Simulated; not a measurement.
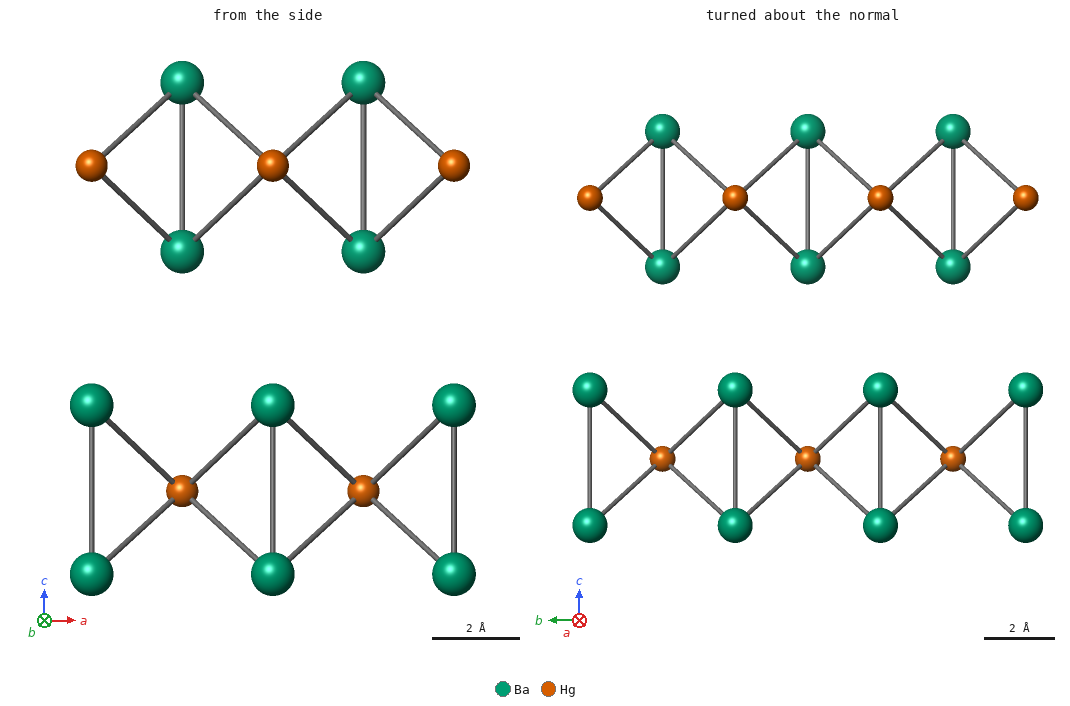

A ball-and-stick picture of a periodic slab, seen from the side and turned about the normal. The surface normal points up in side views; the vacuum is left out. 2×3 cells are drawn in the plane, with atoms at the edges repeated.

The cell holds 4 Ba, 2 Hg. The slab was cut from bulk Ba2Hg (I4/mmm).

With which atoms do the two faces end?

Answer. The top face ends in Ba, the bottom face in Ba. The two faces are alike.

How far apart are the outermost atoms along the normal?

Answer. About 11 Å from the lowest to the highest atom.

What is the stacking of atomic planes, top to bottom?

Answer. Six planes: Ba / Hg / Ba / Ba / Hg / Ba.

What is the orientation of the surface?

Answer. (0 0 1).

The calculation used DFT PBE+D3(BJ), scalar-relativistic, plane waves, PAW, with E_cut = 420 eV, the zone sampled with 8×8×1 points, Gaussian smearing of 0.1 eV, no spin polarisation.

Give the work function of each face.

Answer. 2.59 eV on both faces.

The structure was taken from a structure as deposited in the Crystallography Open Database, from which a slab was cut. The atoms were relaxed in a fixed cell with DFT PBE+D3(BJ), scalar-relativistic, plane waves, PAW.

Cost: the PBE+D3(BJ) relaxation behind this (6 atoms in its input) took 73 s of wall time on 2 threads of Intel Xeon Platinum 8259CL (Skylake/Cascade Lake), with a peak memory of 0.83 GiB. Launch command: `dft run input.yaml --threads 2 --pin off --max-ram 5632MiB --backend cpu --events-out ev --progress --plain --runs-dir out`. The host was shared with other jobs. The program was a development build.
